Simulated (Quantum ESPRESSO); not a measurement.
# Core-hole calculation of the N K edge in CsNiN (P-6m2), part 2 of 3

Aim: the near-edge shape at the N K edge of CsNiN (P-6m2), and what the core hole does to it.

Quantum ESPRESSO 7.5; X-ray absorption near-edge structure, plane-wave PAW PBE, one-electron final states by a Lanczos continued fraction.

So far. Step 3 (Spectrum without a core hole, N atom 3): Main maxima below 24 eV (height): 1.2 eV (2.12), 3.1 eV (1.16), 5.2 eV (1.71), 8.7 eV (1.26), 10.0 eV (1.21) and 22.7 eV (1.26). A K edge sees empty p states; the first features are N p mixed into the empty d states of the Ni neighbours, and the broad ones above probably into the cations' higher empty bands. Step 5 (Supercell without a hole, the energy reference): The time allowed ran out, so this step gives no result.

## (6) The atom with a core hole

Level of this step: all-electron atom with a core hole and its PAW potential, PBE, scalar-relativistic (Quantum ESPRESSO).

The final state has one core electron fewer, so a PAW data set is made for an atom with that hole.

Input file N.pbe-n-kjpaw-1sch.ld1.in:

```
&input
   title='N', zed=7., rel=1, iswitch=3, dft='PBE',
   config='1s1 2s2 2p4'
/
&inputp
   file_pseudopw='N.pbe-n-kjpaw-1sch.UPF', author='',
   lpaw=.true.,
   pseudotype=3,
   lloc=-1,
   rcloc=1.2,
   which_augfun='PSQ',
   rmatch_augfun_nc=.true.,
   nlcc=.true.,
   new_core_ps=.true.,
   rcore=0.7,
   tm=.true.,
   zval=6,
   lgipaw_reconstruction=.true., use_paw_as_gipaw=.true.
/
4
2S  1  0  2.00  0.00  1.00  1.30  0.0
2S  1  0  0.00  2.00  1.00  1.30  0.0
2P  2  1  4.00  0.00  0.90  1.35  0.0
2P  2  1  0.00  0.05  0.90  1.35  0.0
```

Launch:

```console
$ ld1.x < N.pbe-n-kjpaw-1sch.ld1.in > N.pbe-n-kjpaw-1sch.ld1.out
```

Log:

```text
     [... banner and references ...]
PAW data will be used for GIPAW calculation
     --------------------------- All-electron run ----------------------------

     N
     scalar relativistic calculation

     atomic number is  7.00
     dft =PBE   lsd =0 sic =0 latt =0  beta=0.20 tr2=1.0E-14
     Exchange-correlation= PBE
                           (   1   4   3   4   0   0   0)
     mesh =1085 r(mesh) =  99.89202 a.u. xmin = -7.00 dx = 0.01250
     1 Ry =  13.60569312 eV, c = 137.03599908

     n l     nl                  e(Ry)          e(Ha)          e(eV)
     1 0     1S 1( 1.00)       -32.1720       -16.0860      -437.7227
     2 0     2S 1( 2.00)        -1.5515        -0.7757       -21.1088
     2 1     2P 1( 4.00)        -0.7016        -0.3508        -9.5456

     final scf error:  7.7E-16 reached in  22 iterations

     Etot =     -79.267264 Ry,     -39.633632 Ha,   -1078.486073 eV

     Ekin =      78.983621 Ry,      39.491811 Ha,    1074.626915 eV
     Encl =    -192.016326 Ry,     -96.008163 Ha,   -2612.515200 eV
     Eh   =      44.141757 Ry,      22.070878 Ha,     600.579199 eV
     Exc  =     -10.376317 Ry,      -5.188159 Ha,    -141.176986 eV

     normalization and overlap integrals

     s(1S/1S) =  1.000000  <r> =   0.2201  <r2> =    0.0652  r(max) =   0.1447
     s(1S/2S) = -0.000186
     s(2S/2S) =  1.000000  <r> =   1.2157  <r2> =    1.7986  r(max) =   0.9315
     s(2P/2P) =  1.000000  <r> =   1.2537  <r2> =    2.0826  r(max) =   0.8221

     ------------------------ End of All-electron run ------------------------

     --------------------- Generating PAW atomic setup --------------------

      Generating local potential from pseudized AE potential:
      Matching radius rcloc =   1.2000

[...]
(   1   4   3   4   0   0   0)
     mesh =1085 r(mesh) =  99.89202 a.u. xmin = -7.00 dx = 0.01250
     1 Ry =  13.60569312 eV, c = 137.03599908

     n l     nl                  e(Ry)          e(Ha)          e(eV)
[...]
final scf error:  7.7E-16 reached in  22 iterations

     Etot =     -79.267264 Ry,     -39.633632 Ha,   -1078.486073 eV

     Ekin =      78.983621 Ry,      39.491811 Ha,    1074.626915 eV
     Encl =    -192.016326 Ry,     -96.008163 Ha,   -2612.515200 eV
     Eh   =      44.141757 Ry,      22.070878 Ha,     600.579199 eV
     Exc  =     -10.376317 Ry,      -5.188159 Ha,    -141.176986 eV

     normalization and overlap integrals

     s(1S/1S) =  1.000000  <r> =   0.2201  <r2> =    0.0652  r(max) =   0.1447
     s(1S/2S) = -0.000186
     s(2S/2S) =  1.000000  <r> =   1.2157  <r2> =    1.7986  r(max) =   0.9315
     s(2P/2P) =  1.000000  <r> =   1.2537  <r2> =    2.0826  r(max) =   0.8221

     ------------------------ End of All-electron run ------------------------

     ---------------------- Testing the pseudopotential ----------------------

     N
     scalar relativistic calculation

     atomic number is  7.00   valence charge is  6.00
     dft = SLA  PW   PBX  PBC   lsd =0 sic =0 latt =0  beta=0.20 tr2=1.0E-14
     mesh =1085 r(mesh) =  99.89202 xmin = -7.00 dx = 0.01250

     n l     nl             e AE (Ry)        e PS (Ry)    De AE-PS (Ry)
     1 0     2S   1( 2.00)       -1.55147       -1.55148        0.00001
     2 1     2P   1( 4.00)       -0.70159       -0.70160        0.00001

     eps = 4.9E-17  iter =  4

     Etot =     -79.267264 Ry,     -39.633632 Ha,   -1078.486073 eV
     Etotps =   -34.539093 Ry,     -17.269546 Ha,    -469.928300 eV

     Ekin =      31.645173 Ry,      15.822587 Ha,     430.554515 eV
     Encl =     -82.680333 Ry,     -41.340167 Ha,   -1124.923239 eV
     Ehrt =      26.872380 Ry,      13.436190 Ha,     365.617354 eV
     Ecxc =     -10.376313 Ry,      -5.188156 Ha,    -141.176929 eV
     (Ecc =      -0.159581 Ry,      -0.079791 Ha,      -2.171215 eV)

     ---------------------- End of pseudopotential test ----------------------
```

The job ended after 0.63 s (1 MPI rank of Arm Neoverse V2, shared host; peak memory 0.12 GiB).

Removing the core electron and adding it to the valence shell costs the free atom 403.3 eV.

## (7) Supercell with XCH, N atom 3

The holes are 5.5 Å apart. The excited electron is kept in the cell, where it fills the lowest empty states and screens the hole.

Input file scf.in:

```
&control
   calculation='scf', prefix='x', pseudo_dir='../pp', outdir='tmp', tprnfor=.true.
/
&system
   ibrav=0, nat=6, ntyp=4, nbnd=32
   ecutwfc=46, ecutrho=360
   occupations='smearing', smearing='mv', degauss=0.015
   nspin=2
   starting_magnetization(2)=0.20
/
&electrons
   conv_thr=6.0e-08, electron_maxstep=120
   mixing_beta=0.3, mixing_mode='local-TF'
/
ATOMIC_SPECIES
Cs 1.0 Cs.pbe-spn-kjpaw.UPF
Ni 1.0 Ni.pbe-n-kjpaw.UPF
N0 1.0 N.pbe-n-kjpaw-1sch.UPF
N 1.0 N.pbe-n-kjpaw.UPF
CELL_PARAMETERS angstrom
  -2.76848298 -4.79515318 0.00000000
  -5.53696596 0.00000000 0.00000000
  0.00000000 0.00000000 -6.89331400
ATOMIC_POSITIONS crystal
Cs   0.66666667 0.66666667 0.75000000
Cs   0.66666667 0.66666667 0.25000000
Ni   0.33333333 0.33333333 0.00000000
Ni   0.33333333 0.33333333 0.50000000
N0   0.33333333 0.33333333 0.75000000
N    0.33333333 0.33333333 0.25000000
K_POINTS automatic
5 5 4 0 0 0
```

Launch:

```console
$ OMP_NUM_THREADS=1 mpirun --oversubscribe --bind-to none -np 4 pw.x -nk 4 -in scf.in > scf.out
```

Log:

```text
     [... banner and references ...]
[banner, memory and clock lines left out]
using ibrav=0 with symmetry is DISCOURAGED, use correct ibrav instead

     G-vector sticks info

     bravais-lattice index     =            0
     lattice parameter (alat)  =      10.4633  a.u.
     unit-cell volume          =    1235.0911 (a.u.)^3
     number of atoms/cell      =            6
     number of atomic types    =            4
     number of electrons       =        49.00
     number of Kohn-Sham states=           32
     kinetic-energy cutoff     =      46.0000  Ry
     charge density cutoff     =     360.0000  Ry
     scf convergence threshold =      6.0E-08
     mixing beta               =       0.3000
     number of iterations used =            8  local-TF  mixing
     Exchange-correlation= SLA  PW   PBX  PBC
                           (   1   4   3   4   0   0   0)

     celldm(1)=  10.463349  celldm(2)=   0.000000  celldm(3)=   0.000000
     celldm(4)=   0.000000  celldm(5)=   0.000000  celldm(6)=   0.000000

     crystal axes: (cart. coord. in units of alat)
               a(1) = (  -0.500000  -0.866025   0.000000 )
               a(2) = (  -1.000000   0.000000   0.000000 )
               a(3) = (   0.000000   0.000000  -1.244962 )

     reciprocal axes: (cart. coord. in units 2 pi/alat)
               b(1) = ( -0.000000 -1.154701 -0.000000 )
               b(2) = ( -1.000000  0.577350  0.000000 )
               b(3) = ( -0.000000  0.000000 -0.803237 )

     PseudoPot. #1 for Cs:     Pseudo is Projector augmented-wave + core cor, Zval =  9.0

[...]
k =-0.4000 0.0000 0.4016 (  6498 PWs)   bands (ev):

[...]
k = 0.4000-0.4619-0.0000 (  6504 PWs)   bands (ev):

[...]
k = 0.4000-0.4619-0.2008 (  6508 PWs)   bands (ev):

[...]
k = 0.4000-0.4619 0.4016 (  6518 PWs)   bands (ev):

[...]
3.3233   3.4367   3.5870   3.5878   3.6386   3.6390   3.9888   4.0072
     4.5941   4.7179   7.0603   7.3729   8.5416   8.7371   9.1315   9.4038

     the Fermi energy is     4.8496 ev

!    total energy              =   -1266.25327237 Ry
     total all-electron energy =    -37420.400767 Ry
     estimated scf accuracy    <          7.5E-09 Ry
     smearing contrib. (-TS)   =       0.00120710 Ry
     internal energy E=F+TS    =   -1266.25447946 Ry

     The total energy is F=E-TS. E is the sum of the following terms:
     one-electron contribution =    -197.58921292 Ry
     hartree contribution      =     135.56312310 Ry
     xc contribution           =    -138.50759530 Ry
     ewald contribution        =    -158.12351213 Ry
     one-center paw contrib.   =    -907.59728221 Ry

     total magnetization       =    -0.00 Bohr mag/cell
     absolute magnetization    =     0.00 Bohr mag/cell

     convergence has been achieved in  19 iterations

     Forces acting on atoms (cartesian axes, Ry/au):

     atom    1 type  1   force =     0.00000000    0.00000000    0.00000000
     atom    2 type  1   force =    -0.00000000    0.00000000    0.00000000
     atom    3 type  2   force =     0.00000000    0.00000000   -0.05627524
     atom    4 type  2   force =    -0.00000000    0.00000000    0.05627524
     atom    5 type  3   force =     0.00000000    0.00000000    0.00000000
     atom    6 type  4   force =    -0.00000000    0.00000000    0.00000000

     Total force =     0.079585     Total SCF correction =     0.000140

     XML data file, charge density, pseudopotentials, collected wavefunctions
```

Run time: 2.7 min. Hardware: 4 MPI ranks; peak memory 0.56 GiB.

Energy with the hole: -509130.489 eV, cores included.

## (8) Spectrum with XCH, N atom 3

The Lanczos recursion gives the spectrum without computing empty bands; each polarisation needs a run of its own on the full k mesh. xe0 is set between filled and empty states, and states below it are cut, here at the Fermi level, which holds the excited electron. The file of filecore holds the core orbital, taken from the hole-free data set.

Input file xspectra.in:

```
&input_xspectra
   calculation='xanes_dipole', edge='K'
   prefix='x', outdir='tmp', xiabs=3, xe0=4.8496
   xonly_plot=.false., x_save_file='xanes.sav'
   xniter=3000, xcheck_conv=20, xerror=0.005
   xcoordcrys=.false., xepsilon(1)=1, xepsilon(2)=0, xepsilon(3)=0
/
&plot
   xnepoint=413, xemin=-10, xemax=45, terminator=.true., cut_occ_states=.true.
   xgamma=0.4
/
&pseudos
   filecore='../N.wfc'
/
&cut_occ
   cut_desmooth=0.1, cut_stepl=0.05, cut_stepu=0.05, cut_ierror=1e-5
/
6 6 5 0 0 0
```

xspectra_1.in, as its differences from xspectra.in of step 8:

```diff
@@ -5,3 +5,3 @@
    xniter=3000, xcheck_conv=20, xerror=0.005
-   xcoordcrys=.false., xepsilon(1)=1, xepsilon(2)=0, xepsilon(3)=0
+   xcoordcrys=.false., xepsilon(1)=0, xepsilon(2)=0, xepsilon(3)=1
 /
```

Launch:

```console
$ OMP_NUM_THREADS=1 mpirun --oversubscribe --bind-to none -np 4 xspectra.x -nk 4 -in xspectra.in > xspectra.out
```

Log:

```text
     [... banner and references ...]
Reading input_file

     calculation: xanes_dipole

     xepsilon  [cartesian coordinates]:   1.000000   0.000000   0.000000

     xonly_plot: FALSE
        => complete calculation: Lanczos + spectrum plot

     filecore (core-wavefunction file): ../N.wfc

     main plot parameters:
        cut_occ_states: TRUE
        gamma_mode:  constant
        -> using xgamma [eV]:  0.40
        xemin [eV]: -10.00
        xemax [eV]:  45.00
        xnepoint:  413
        xe0 [eV]:   4.849600 (energy zero read in input file)

     WARNING: variable ef_r is obsolete

                      Reading SCF save directory: x.save

     tmp/x.save/

     Exchange-correlation= PBE
                           (   1   4   3   4   0   0   0)

     G-vector sticks info

                           Getting the Fermi energy

     From SCF save directory (spin polarized work):
        ehomo [eV]:    5.2080 (highest occupied level:max of up and down)
        elumo [eV]:    5.2316 (lowest occupied level:min of up and down)
        ef    [eV]:    5.2080

     -> ef (in eV) will be written in x_save_file

                           Energy zero of the spectrum

     -> ef will NOT be used as energy zero of the spectrum
       (because xe0 read in input file)

     G-vector sticks info

     bravais-lattice index     =            0
     lattice parameter (alat)  =      10.4633  a.u.
     unit-cell volume          =    1235.0911 (a.u.)^3
     number of atoms/cell      =            6
     number of atomic types    =            4
     number of electrons       =        49.00
     number of Kohn-Sham states=           32
     kinetic-energy cutoff     =      46.0000  Ry
     charge density cutoff     =     360.0000  Ry
     Exchange-correlation= PBE
                           (   1   4   3   4   0   0   0)

     celldm(1)=  10.463349  celldm(2)=   0.000000  celldm(3)=   0.000000
     celldm(4)=   0.000000  celldm(5)=   0.000000  celldm(6)=   0.000000

     crystal axes: (cart. coord. in units of alat)
               a(1) = (  -0.500000  -0.866025   0.000000 )
               a(2) = (  -1.000000   0.000000   0.000000 )
               a(3) = (   0.000000   0.000000  -1.244962 )

     reciprocal axes: (cart. coord. in units 2 pi/alat)
               b(1) = ( -0.000000 -1.154701 -0.000000 )
               b(2) = ( -1.000000  0.577350  0.000000 )
               b(3) = ( -0.000000  0.000000 -0.803237 )

     PseudoPot. #1 for Cs:     Pseudo is Projector augmented-wave + core cor, Zval =  9.0

     PseudoPot. #2 for Ni:     Pseudo is Projector augmented-wave + core cor, Zval = 10.0

     ../pp/N.pbe-n-kjpaw-1sch.UPF
     Pseudo is Projector augmented-wave + core cor, Zval =  6.0
     Shape of augmentation charge: PSQ
     Using radial grid of 1085 points,  4 beta functions with:
                l(1) =   0
                l(2) =   0
                l(3) =   1
                l(4) =   1
     Q(r) pseudized with 0 coefficients

     ../pp/N.pbe-n-kjpaw.UPF
     Pseudo is Projector augmented-wave + core cor, Zval =  5.0
     Shape of augmentation charge: PSQ
     Using radial grid of 1085 points,  4 beta functions with:
                l(1) =   0
                l(2) =   0
                l(3) =   1
                l(4) =   1
     Q(r) pseudized with 0 coefficients

     atomic species   valence    mass     pseudopotential
     Cs                9.00     1.00000     Cs( 1.00)
     Ni               10.00     1.00000     Ni( 1.00)
     N0                6.00     1.00000     N ( 1.00)
     N                 5.00     1.00000     N ( 1.00)

     Starting magnetic structure
     atomic species   magnetization
     Cs              0.000
     Ni              0.200
     N0              0.000
     N               0.000

     12 Sym. Ops. (no inversion) found

   Cartesian axes

     site n.     atom                  positions (alat units)
         1        Cs     tau(   1) = (  -1.0000000  -0.5773503  -0.9337217  )
         2        Cs     tau(   2) = (  -1.0000000  -0.5773503  -0.3112406  )
         3        Ni     tau(   3) = (  -0.5000000  -0.2886751   0.0000000  )
         4        Ni     tau(   4) = (  -0.5000000  -0.2886751  -0.6224812  )
         5        N0     tau(   5) = (  -0.5000000  -0.2886751  -0.9337217  )
         6        N      tau(   6) = (  -0.5000000  -0.2886751  -0.3112406  )

     number of k points=   180  Marzari-Vanderbilt smearing, width (Ry)=  0.0150

     Number of k-points >= 100: set verbosity='high' to print them.

     Dense  grid:   142675 G-vectors     FFT dimensions: (  64,  64,  80)

     Smooth grid:    52065 G-vectors     FFT dimensions: (  45,  45,  60)

     The potential is recalculated from file :
     tmp/x.save/charge-density

     Starting wfcs are   36 atomic wfcs
     Checking if some PAW data can be deallocated...

               Reading core wavefunction file for the absorbing atom

     ../N.wfc successfully read

                              Attributing the PAW radii
                     for the absorbing atom [units: Bohr radius]

        PAW proj 1: r_paw(l= 0)= 1.95  (1.5*r_cut)
        PAW proj 2: r_paw(l= 0)= 1.95  (1.5*r_cut)
        PAW proj 3: r_paw(l= 1)= 2.03  (1.5*r_cut)
        PAW proj 4: r_paw(l= 1)= 2.03  (1.5*r_cut)

        NB: The calculation will not necessary use all these r_paw values.
            - For a edge in the electric-dipole approximation,
              only the r_paw(l=1) values are used.
            - For a K edge in the electric-quadrupole approximation,
              only the r_paw(l=2) values are used.

            - For a L2 or L3 edge in the electric-quadrupole approximation,

              all projectors (s, p and d) are used.

                          Starting XANES calculation
                     in the electric dipole approximation

     Method of calculation based on the Lanczos recursion algorithm
        - STEP 1: Construction of a kpoint-dependent Lanczos basis,
          in which the Hamiltonian is tridiagonal (each 'iter'
          corresponds to the calculation of one more Lanczos vector)
        - STEP 2: Calculation of the cross-section as a continued fraction
          averaged over the k-points.

     ... Begin STEP 1 ...

        Radial transition matrix element(s) used in the calculation of the
        initial vector of the Lanczos basis (|tilde{phi}_abs> normalized)
        | For PAW proj. (l=1) #1: radial matrix element =   0.182641945
        | For PAW proj. (l=1) #2: radial matrix element =   0.220604814

NB: the    90 k-point are not all listed below because npool=  4
        |-------------------------------------------------------------
        ! k-point #     1:  (-0.0000,  0.0000,  0.0000),  0.0056,   1
        |-------------------------------------------------------------
 okvan= T
        |   Norm of the initial Lanczos vector: 0.14611072E+00
        |   Estimated error at iter     20:   1.00658598
        |   Estimated error at iter     40:   0.26569337
        |   Estimated error at iter     60:   0.27558548
        |   Estimated error at iter     80:   0.28801798
        |   Estimated error at iter    100:   0.08972005
[...]
!   => CONVERGED at iter    240 with error=  0.00315552
        |-------------------------------------------------------------
        ! k-point #     2:  (-0.0000,  0.0000, -0.1606),  0.0056,   1
        |-------------------------------------------------------------
 okvan= T
        |   Norm of the initial Lanczos vector: 0.14611688E+00
[...]
!   => CONVERGED at iter    380 with error=  0.00191945
        |-------------------------------------------------------------
     [... 87 further k-points ...]
        ! k-point #    90:  (-0.8333,  0.0962, -0.6426),  0.0056,   1
        |-------------------------------------------------------------
 okvan= T
        |   Norm of the initial Lanczos vector: 0.14610518E+00
[...]
|   Estimated error at iter    320:   0.01493333
        |   Estimated error at iter    340:   0.01337257
        |   Estimated error at iter    360:   0.00851260
        !   => CONVERGED at iter    380 with error=  0.00452017

     Results of STEP 1 successfully written in x_save_file
     x_save_file name:
     ->  xanes.sav
     x_save_file version:  2

     ... End STEP 1 ...

     ... Begin STEP 2 ...

     The spectrum is calculated using the following parameters:
        xe0 [eV]:    4.8496
        the occupied states are elimintate from the spectrum
        xemin [eV]: -10.00
        xemax [eV]:  45.00
        xnepoint:  413
        constant broadening parameter [eV]:    0.400
        Core level energy [eV]:  -409.9
         (from electron binding energy of neutral atoms in X-ray data booklet)

     Cross-section successfully written in xanes.dat

     ... End STEP 2 ...

                                END JOB XSpectra
```

It took 8.2 min on 4 MPI ranks; peak memory 0.45 GiB; 33 min of CPU time.

The N K spectrum, N atom 3, excited-electron core hole (neutral cell) (energy from the energy zero of the input (xe0, at the border of filled and empty states); intensity scaled to a mean of 1 over the first 20 eV; the points at xe0, where the cut of filled states can leave a spike, are interpolated; polarised curves are means over the symmetry-equivalent atoms):

| E (eV) | isotropic | ε ⊥ c | ε ∥ c |
| --- | --- | --- | --- |
| -2.0 | 0.09 | 0.12 | 0.03 |
| -0.5 | 0.39 | 0.55 | 0.05 |
| 1.0 | 1.28 | 1.85 | 0.12 |
| 2.5 | 1.10 | 1.31 | 0.66 |
| 4.0 | 1.74 | 1.68 | 1.85 |
| 5.5 | 1.25 | 1.37 | 1.02 |
| 7.0 | 0.84 | 0.81 | 0.90 |
| 8.5 | 1.25 | 0.90 | 1.95 |
| 10.0 | 1.11 | 0.88 | 1.57 |
| 11.5 | 0.94 | 0.90 | 1.02 |
| 13.0 | 0.86 | 0.61 | 1.35 |
| 14.5 | 0.43 | 0.38 | 0.54 |
| 16.0 | 0.69 | 0.65 | 0.77 |
| 17.5 | 0.80 | 0.63 | 1.12 |
| 19.0 | 0.72 | 0.53 | 1.10 |
| 20.5 | 0.96 | 0.90 | 1.08 |
| 22.0 | 1.31 | 1.49 | 0.96 |
| 23.5 | 0.93 | 0.93 | 0.92 |
| 25.0 | 0.69 | 0.70 | 0.68 |
| 26.5 | 0.48 | 0.52 | 0.41 |
| 28.0 | 0.60 | 0.65 | 0.49 |
| 29.5 | 0.82 | 0.82 | 0.81 |
| 31.0 | 0.81 | 0.77 | 0.89 |

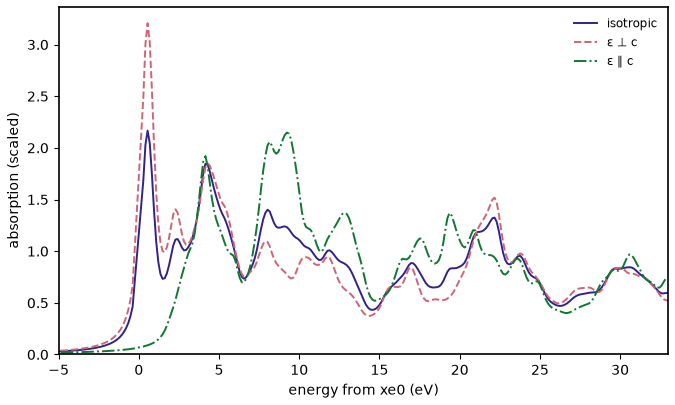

The N K edge, N atom 3, excited-electron core hole (neutral cell): main maxima at 0.5, 4.2 and 8.0 eV.

Main maxima below 24 eV (height): 0.5 eV (2.17), 2.4 eV (1.12), 4.2 eV (1.85), 8.0 eV (1.40), 11.9 eV (1.01) and 22.2 eV (1.33). 

(Part 2 of 3 ends here.)

[Banner, clock and machine lines of the logs are left out without a mark of their own.]

[Logs are printed without paths, hosts, clocks, repeated set-up lines and the standing remarks that a program may print on its own settings, such as how far it seeks lower states.]

[Hosts, paths, dates, database ids (printed as entryN), source tags and the programs' standing remarks are cut or masked in the printed files.]

[Lists of maxima count a maximum above −3 eV only where it reaches 4 % of the highest in the window and stands out from its surroundings by 2 % of it (1.5 % where it reaches 55 %); shoulders and weaker maxima are passed over, and of the rest the first, up to two pre-edge ones and the few strongest are named.]
